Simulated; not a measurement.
# BaTiO₃ seen along its three axes

BaTiO₃ in the trigonal space group R3m, with a = 5.635 Å and c = 6.925 Å. This is the relaxed structure, by PBEsol.

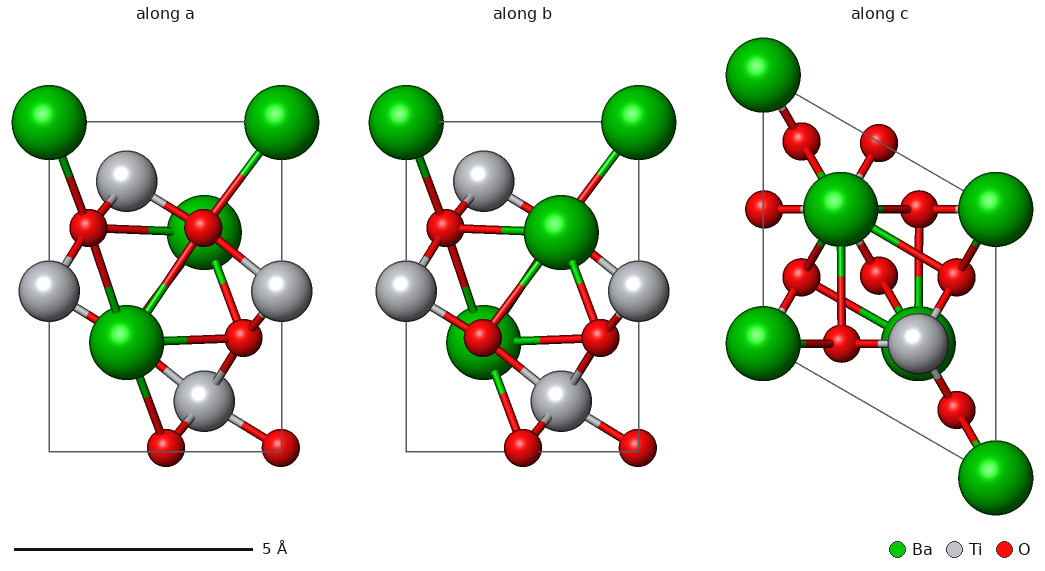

Down c the outline of the cell is a rhombus with angles of 60° and 120°, 5.63 Å on a side. The other two views show the cell's height c = 6.92 Å.

Atoms that lie behind one another merge in such a view: the 21 balls drawn show at 14 places down a, 14 places down b and 15 places down c.

The run (cell relaxation, PBEsol, BaTiO3, 5 atoms, k-mesh 6×6×6, cutoff 600 eV) took 15 s on 4 threads of Arm Neoverse V1, shared host.
